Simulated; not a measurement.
# Cs2S (Pnma): the host for defect calculations, part 3 of 3

Aim: the runs on the perfect crystal Cs2S (Pnma) that a defect calculation needs first.

Plane-wave PAW DFT, LDA; single point of the host's primitive cell on a dense mesh (the session's first sound run).

So far: The structure; Primitive cell on a dense mesh; Self-consistent run; Defect free supercell relaxed from its symmetric sites.

## 5. Defect free supercell relaxed from displaced atoms

This step: plane-wave PAW DFT, LDA; relaxation of the defect-free supercell from random displacements, a test of the host's stability.

Contents of pristine.rattled/input.yaml:

```yaml
crystal:
  lattice:
    - [16.485641927, 0.0, 0.0]
    - [8.2428209635, 10.3725777489, 0.0]
    - [0.0, 0.0, 20.2160651735]
  atoms:
    - { symbol: Cs, position: [0.0477738732, 0.375, 0.16241268] }
    - { symbol: Cs, position: [0.2977738732, 0.875, 0.16241268] }
    - { symbol: Cs, position: [0.2022261268, 0.125, 0.33758732] }
    - { symbol: Cs, position: [0.4522261268, 0.625, 0.33758732] }
    - { symbol: Cs, position: [0.0477738732, 0.875, 0.08758732] }
    - { symbol: Cs, position: [0.2977738732, 0.375, 0.08758732] }
    - { symbol: Cs, position: [0.2022261268, 0.625, 0.41241268] }
    - { symbol: Cs, position: [0.4522261268, 0.125, 0.41241268] }
    - { symbol: Cs, position: [0.2393077219, 0.875, 0.4638394546] }
    - { symbol: Cs, position: [0.4893077219, 0.375, 0.4638394546] }
    - { symbol: Cs, position: [0.0106922781, 0.625, 0.0361605453] }
    - { symbol: Cs, position: [0.2606922781, 0.125, 0.0361605453] }
    - { symbol: Cs, position: [0.2393077219, 0.375, 0.2861605454] }
    - { symbol: Cs, position: [0.4893077219, 0.875, 0.2861605454] }
    - { symbol: Cs, position: [0.0106922781, 0.125, 0.2138394546] }
    - { symbol: Cs, position: [0.2606922781, 0.625, 0.2138394546] }
    - { symbol: S, position: [0.1914446466, 0.875, 0.3061960219] }
    - { symbol: S, position: [0.4414446466, 0.375, 0.3061960219] }
    - { symbol: S, position: [0.0585553534, 0.625, 0.1938039781] }
    - { symbol: S, position: [0.3085553534, 0.125, 0.1938039781] }
    - { symbol: S, position: [0.1914446466, 0.375, 0.4438039781] }
    - { symbol: S, position: [0.4414446466, 0.875, 0.4438039781] }
    - { symbol: S, position: [0.0585553534, 0.125, 0.0561960219] }
    - { symbol: S, position: [0.3085553534, 0.625, 0.0561960219] }
    - { symbol: Cs, position: [0.0477738732, 0.375, 0.66241268] }
    - { symbol: Cs, position: [0.2977738732, 0.875, 0.66241268] }
    - { symbol: Cs, position: [0.2022261268, 0.125, 0.83758732] }
    - { symbol: Cs, position: [0.4522261268, 0.625, 0.83758732] }
    - { symbol: Cs, position: [0.0477738732, 0.875, 0.58758732] }
    - { symbol: Cs, position: [0.2977738732, 0.375, 0.58758732] }
[... 60 atom lines left out ...]
    - { symbol: S, position: [0.5585553533, 0.625, 0.6938039781] }
    - { symbol: S, position: [0.8085553534, 0.125, 0.6938039781] }
    - { symbol: S, position: [0.6914446466, 0.375, 0.9438039781] }
    - { symbol: S, position: [0.9414446466, 0.875, 0.9438039781] }
    - { symbol: S, position: [0.5585553533, 0.125, 0.5561960219] }
    - { symbol: S, position: [0.8085553534, 0.625, 0.5561960219] }
basis:
  ecutwfc: 420
  xc_grid: 2
hamiltonian:
  xc: lda
kpoints:
  mp_grid: { grid: [1, 1, 1] }
scf:
  occupations: { method: fermi_dirac, width: 0.01 }
  max_iter: 80
output:
  forces: true
relax:
  f_tol: 0.01
  max_steps: 120
  random_displacement: { amplitude: 0.08, seed: 57 }
checkpoint:
  write: "../pristine.rattled.run"
  compress: false
  write_wavefunctions: false
  write_every: 100000
```

On the command line:

```
dft run input.yaml --threads 4 --pin off --max-ram 15073MiB --backend cpu --events-out ev --progress --plain --runs-dir out
```

Numbers of over 12 decimals in the logs are rounded to 6 here.

Output:

```text
[...]
Crystal: 96 atoms, lattice volume = 3456.919 Å³
Basis set: ecut = 420 eV, 67587 PW (Γ), exchange–correlation on 240×180×288 points (8 copies of the dense FFT grid, shifted against one another)
Bands: 480, of which v1, the nominal top of the filled ones, is band 384 counted from 1 (383 counted from 0)
Symmetry: 1 space group operations
k-points: 1
[...]
SCF iter   1: F=—  HF=-380244.114037 eV  |F-HF|=—  |Δ(HF+E_count)|=         —  Δρ=4.58e-3  dr2=1.17e0  ethr=1.77e-3  ⟨swp⟩=12.0  Hψ=2705  notcnv=0  defer=56
[...]
SCF iter   7: F=-380243.800395 eV  HF=-380243.800395 eV  |F-HF|=2.70e-8  |Δ(HF+E_count)|=   1.79e-6  Δρ=1.97e-6  dr2=1.78e-7  ethr=3.26e-10  ⟨swp⟩=3.0  Hψ=1607  notcnv=0
SCF 1 converged in 7 iterations: F = -380243.800395 eV  dr2 = 1.78e-7
[...]
relax step   1: F+E_penalty+E_count = -380243.80039506 eV  Δ(F+E_penalty+E_count) = +0.000e0 eV  max|allowed force component| = 3.332e-1 eV/Å  Δτ_max = 0.0000 Å  (7 SCF iters, dr2 threshold 2.50e-6 eV, accepted)
[...]
relax step   2: F+E_penalty+E_count = -380244.46182613 eV  Δ(F+E_penalty+E_count) = -6.614e-1 eV  max|allowed force component| = 1.036e-1 eV/Å  Δτ_max = 0.0926 Å  (6 SCF iters, dr2 threshold 6.94e-6 eV, accepted)
relax step   3: F+E_penalty+E_count = -380244.54842521 eV  Δ(F+E_penalty+E_count) = -8.660e-2 eV  max|allowed force component| = 8.167e-3 eV/Å  Δτ_max = 0.0761 Å  (6 SCF iters, dr2 threshold 6.71e-7 eV, accepted)
iter 1 solved again at ethr=3.48e-11 eV; its pass at ethr=3.10e-3 eV (dr2=2.67e-7 eV) is discarded
[...]
SCF iter   2: F=-380244.548425 eV  HF=-380244.548425 eV  |F-HF|=3.20e-8  |Δ(HF+E_count)|=   4.05e-8  Δρ=1.43e-6  dr2=9.06e-8  ethr=1.30e-11  ⟨swp⟩=3.0  Hψ=1304  notcnv=0
SCF 4 converged in 2 iterations: F = -380244.548425 eV  dr2 = 9.06e-8
relax step   4: F+E_penalty+E_count = -380244.54842526 eV  Δ(F+E_penalty+E_count) = -4.552e-8 eV  max|allowed force component| = 8.169e-3 eV/Å  Δτ_max = 0.0000 Å  (2 SCF iters, accepted)
SCF converged after 2 iterations
Free energy (F): -380244.548425 eV
[...]
Internal energy: -380244.548425 eV  (E = F + TS)
E sigma→0 (E₀):  -380244.548425 eV
Fermi energy:    6.884065 eV
[...]
--- Forces (eV/Å), atoms counted from 1 ---
  atom   1  Cs     0.00120357     0.00464174    -0.00215909
  atom   2  Cs     0.00025892    -0.00648956     0.00027271
  atom   3  Cs     0.00093168     0.00130479    -0.00014115
  atom   4  Cs    -0.00082122    -0.00079117     0.00287907
  atom   5  Cs    -0.00224113     0.00065710     0.00285829
  atom   6  Cs    -0.00000060    -0.00112650     0.00128611
  atom   7  Cs    -0.00058906     0.00029450    -0.00573717
  atom   8  Cs    -0.00125968     0.00435265    -0.00373535
  atom   9  Cs    -0.00175204    -0.00017881    -0.00211890
  atom  10  Cs     0.00107239     0.00161564    -0.00020152
  atom  11  Cs    -0.00352010     0.00169296     0.00111433
  atom  12  Cs     0.00000892    -0.00000112     0.00399205
  atom  13  Cs     0.00066382    -0.00073218    -0.00578694
  atom  14  Cs    -0.00127449     0.00347226    -0.00254971
  atom  15  Cs     0.00286962    -0.00046213     0.00209325
  atom  16  Cs     0.00273268    -0.00194952     0.00304751
  atom  17  S     -0.00151445     0.00010074     0.00509610
  atom  18  S     -0.00193908    -0.00406170     0.00648355
  atom  19  S     -0.00199422    -0.00014208    -0.00241676
  atom  20  S     -0.00255497     0.00113882    -0.00431573
  atom  21  S     -0.00088580    -0.00129666    -0.00062310
  atom  22  S     -0.00090716    -0.00065776     0.00019254
  atom  23  S      0.00235120    -0.00184894    -0.00536392
  atom  24  S      0.00189199    -0.00045158    -0.00246886
  atom  25  Cs     0.00088199     0.00289038    -0.00200567
  atom  26  Cs    -0.00034244     0.00314968    -0.00363292
  atom  27  Cs     0.00086357     0.00161287     0.00687071
  atom  28  Cs    -0.00021777     0.00277799     0.00657454
  atom  29  Cs     0.00265671     0.00308212     0.00449648
  atom  30  Cs    -0.00184221    -0.00184221     0.00184578
  atom  31  Cs    -0.00107700    -0.00129003     0.00282766
  atom  32  Cs     0.00133173    -0.00528615    -0.00021331
  atom  33  Cs    -0.00275650    -0.00211073     0.00697402
  atom  34  Cs     0.00016659    -0.00152851     0.00428327
  atom  35  Cs     0.00244591     0.00150532    -0.00228337
  atom  36  Cs     0.00286586    -0.00140379    -0.00345356
  atom  37  Cs     0.00309527    -0.00167986     0.00002692
  atom  38  Cs    -0.00025809    -0.00008935    -0.00200777
  atom  39  Cs    -0.00309561    -0.00128520     0.00064934
  atom  40  Cs    -0.00076285    -0.00036889     0.00126849
[...]
atom  85  Cs     0.00209102     0.00206213     0.00050810
  atom  86  Cs    -0.00004417     0.00063681     0.00141599
  atom  87  Cs    -0.00257047     0.00196070    -0.00026023
  atom  88  Cs    -0.00478611     0.00062200    -0.00178032
  atom  89  S     -0.00061873     0.00040919     0.00460667
  atom  90  S     -0.00071675     0.00097565     0.00211131
  atom  91  S     -0.00011191     0.00003930    -0.00169176
  atom  92  S      0.00144559    -0.00247615    -0.00453147
  atom  93  S     -0.00062696     0.00186587    -0.00386808
  atom  94  S      0.00310867    -0.00256523    -0.00626749
  atom  95  S      0.00028942    -0.00231673     0.00256659
  atom  96  S      0.00374029     0.00078214     0.00653722
  max |Σ_I F_I| component: 3.54e-6 eV/Å
--- Relaxed structure (4 steps of the walk, 4 accepted, 0 SCFs on fresh bases) ---
  F+E_penalty+E_count = -380244.54842526 eV   max|allowed force component| = 8.169e-3 eV/Å
  atoms:
    - { symbol: Cs, position: [0.048661, 0.374029, 0.162837] }
    - { symbol: Cs, position: [0.297638, 0.875857, 0.162898] }
    - { symbol: Cs, position: [0.201816, 0.124667, 0.337618] }
    - { symbol: Cs, position: [0.451472, 0.625319, 0.337332] }
    - { symbol: Cs, position: [0.047912, 0.875430, 0.087364] }
    - { symbol: Cs, position: [0.297781, 0.375620, 0.087944] }
    - { symbol: Cs, position: [0.201604, 0.624931, 0.413159] }
    - { symbol: Cs, position: [0.451760, 0.124503, 0.413058] }
    - { symbol: Cs, position: [0.239400, 0.874833, 0.462926] }
    - { symbol: Cs, position: [0.488975, 0.375069, 0.462819] }
    - { symbol: Cs, position: [0.010603, 0.625326, 0.037703] }
    - { symbol: Cs, position: [0.261091, 0.125086, 0.037583] }
    - { symbol: Cs, position: [0.238917, 0.375043, 0.287920] }
    - { symbol: Cs, position: [0.489419, 0.874659, 0.287707] }
    - { symbol: Cs, position: [0.010062, 0.124968, 0.212870] }
    - { symbol: Cs, position: [0.260014, 0.625701, 0.212808] }
    - { symbol: S, position: [0.190407, 0.875285, 0.305300] }
    - { symbol: S, position: [0.440298, 0.375897, 0.305166] }
    - { symbol: S, position: [0.058760, 0.624908, 0.195384] }
    - { symbol: S, position: [0.309418, 0.124817, 0.195380] }
    - { symbol: S, position: [0.190773, 0.374762, 0.445477] }
    - { symbol: S, position: [0.441113, 0.874736, 0.445376] }
    - { symbol: S, position: [0.059072, 0.125239, 0.055447] }
    - { symbol: S, position: [0.308410, 0.625755, 0.055244] }
    - { symbol: Cs, position: [0.048583, 0.374135, 0.662839] }
    - { symbol: Cs, position: [0.298716, 0.873945, 0.662990] }
    - { symbol: Cs, position: [0.201947, 0.124193, 0.837295] }
    - { symbol: Cs, position: [0.452008, 0.624323, 0.837337] }
    - { symbol: Cs, position: [0.048269, 0.874283, 0.587457] }
    - { symbol: Cs, position: [0.298222, 0.375022, 0.587631] }
    - { symbol: Cs, position: [0.201231, 0.625750, 0.912712] }
    - { symbol: Cs, position: [0.450955, 0.126006, 0.912845] }
    - { symbol: Cs, position: [0.239279, 0.875328, 0.962775] }
    - { symbol: Cs, position: [0.488389, 0.375604, 0.962859] }
    - { symbol: Cs, position: [0.010416, 0.624515, 0.537703] }
    - { symbol: Cs, position: [0.260778, 0.124655, 0.537782] }
    - { symbol: Cs, position: [0.238529, 0.375017, 0.787696] }
    - { symbol: Cs, position: [0.489532, 0.874662, 0.787786] }
    - { symbol: Cs, position: [0.011033, 0.124310, 0.712855] }
    - { symbol: Cs, position: [0.260544, 0.624837, 0.712849] }
    - { symbol: S, position: [0.190976, 0.874411, 0.805361] }
    - { symbol: S, position: [0.440334, 0.375047, 0.805301] }
    - { symbol: S, position: [0.058863, 0.624942, 0.695287] }
    - { symbol: S, position: [0.309227, 0.124534, 0.695314] }
    - { symbol: S, position: [0.190791, 0.375452, 0.945517] }
    - { symbol: S, position: [0.441181, 0.874807, 0.945397] }
    - { symbol: S, position: [0.059125, 0.124483, 0.555351] }
    - { symbol: S, position: [0.309280, 0.625054, 0.555334] }
    - { symbol: Cs, position: [0.547883, 0.375286, 0.162945] }
    - { symbol: Cs, position: [0.797974, 0.875142, 0.162859] }
    - { symbol: Cs, position: [0.701205, 0.125663, 0.337894] }
    - { symbol: Cs, position: [0.951376, 0.624902, 0.337624] }
    - { symbol: Cs, position: [0.548025, 0.874922, 0.087813] }
    - { symbol: Cs, position: [0.797944, 0.375511, 0.087313] }
    - { symbol: Cs, position: [0.701861, 0.624590, 0.412817] }
    - { symbol: Cs, position: [0.951871, 0.124197, 0.412896] }
[...]
- { symbol: S, position: [0.690686, 0.875139, 0.305259] }
    - { symbol: S, position: [0.941151, 0.374488, 0.305135] }
    - { symbol: S, position: [0.559243, 0.625064, 0.195101] }
    - { symbol: S, position: [0.808385, 0.125043, 0.195530] }
    - { symbol: S, position: [0.691098, 0.374457, 0.445108] }
    - { symbol: S, position: [0.940625, 0.874611, 0.445370] }
    - { symbol: S, position: [0.558334, 0.125646, 0.055254] }
    - { symbol: S, position: [0.809053, 0.624864, 0.055111] }
[...]
- { symbol: Cs, position: [0.548243, 0.874685, 0.587958] }
    - { symbol: Cs, position: [0.798404, 0.374488, 0.587708] }
    - { symbol: Cs, position: [0.701628, 0.624462, 0.912921] }
    - { symbol: Cs, position: [0.951629, 0.125232, 0.912917] }
    - { symbol: Cs, position: [0.738199, 0.875344, 0.962794] }
    - { symbol: Cs, position: [0.989484, 0.374899, 0.962723] }
    - { symbol: Cs, position: [0.511346, 0.624403, 0.537602] }
    - { symbol: Cs, position: [0.760708, 0.124908, 0.537724] }
    - { symbol: Cs, position: [0.739391, 0.374653, 0.787568] }
    - { symbol: Cs, position: [0.988777, 0.875035, 0.787645] }
    - { symbol: Cs, position: [0.510890, 0.124833, 0.712937] }
    - { symbol: Cs, position: [0.761529, 0.624445, 0.712851] }
    - { symbol: S, position: [0.691164, 0.874754, 0.804958] }
    - { symbol: S, position: [0.941372, 0.374263, 0.805191] }
    - { symbol: S, position: [0.559533, 0.624638, 0.695264] }
    - { symbol: S, position: [0.808824, 0.125014, 0.695395] }
    - { symbol: S, position: [0.690596, 0.374879, 0.945149] }
    - { symbol: S, position: [0.939948, 0.875678, 0.945282] }
    - { symbol: S, position: [0.558889, 0.125174, 0.555288] }
    - { symbol: S, position: [0.808812, 0.624515, 0.555027] }
```

It took 2.3 min on 4 threads of Arm Neoverse V1, shared host; peak memory 4.2 GiB; 9 min of CPU time.

Step by step:

```tsv
step	energy less that of the first step (eV)	largest force component (eV/Å)
1	0.0000	0.3332
2	-0.6614	0.1036
3	-0.7480	0.0082
4	-0.7480	0.0082
```

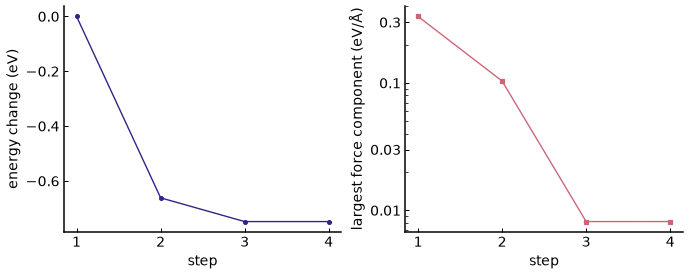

Energy and largest force along the relaxation.

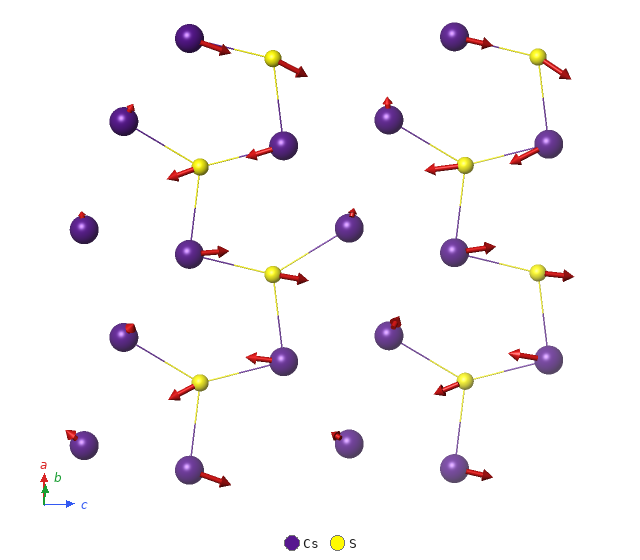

Displacements in the relaxation from the typed sites, exaggerated, the mean shift taken out; the longest in the cell stands for 0.03 Å. Drawn is a stretch of 18 Å of the 20 Å that the cell measures along c and a slice 4 Å thick, seen along the normal of the ac plane. Bonds to atoms that aren't drawn are left out.

The atoms that moved most (Å, from the sites as typed, ahead of the random displacement, the mean shift of all atoms taken out):

```tsv
atom	dx	dy	dz	length
S89	-0.004	-0.002	-0.031	0.031
S20	0.015	-0.001	0.026	0.031
S94	-0.016	0.008	0.024	0.030
Cs13	-0.003	0.001	0.030	0.030
S21	-0.010	-0.002	0.028	0.030
S45	-0.004	0.005	0.029	0.030
S70	-0.014	-0.003	0.026	0.030
Cs81	-0.013	0.004	-0.027	0.030
```

The relaxation ends 7.8 meV an atom lower than the displaced start, with a largest force component of 0.0082 eV/Å.

## 6. What came out

* supercell relaxed in its symmetry less the displaced and relaxed one: -0.001 eV
* energy an atom at the zone centre alone less that on the dense mesh: 0.006 eV

In words: Step 5: The energy fell by 0.748 eV from the randomly displaced start; against the sites as typed, S89 ends farthest off, by 0.03 Å, once the mean shift is taken out. The displaced cell ends within 0.01 eV of the symmetric one relaxed in its symmetry, so no lower structure shows in this supercell. All at zero temperature.

[Logs are printed without paths, hosts, clocks, repeated set-up lines and the standing remarks that a program may print on its own settings, such as how far it seeks lower states.]

[Hosts, paths, dates, database ids (printed as entryN), source tags and the programs' standing remarks are cut or masked in the printed files.]

[Runs of the host that timed out are not shown.]

[For some hosts the program warned that the k-mesh of the response run may be too coarse for force constants and the static dielectric constant; such warnings are not always shown.]

[The program warned that the k-mesh of a response run behind this text may be too coarse: force constants, and the static dielectric constant and all else formed from them, are not shown converged.]
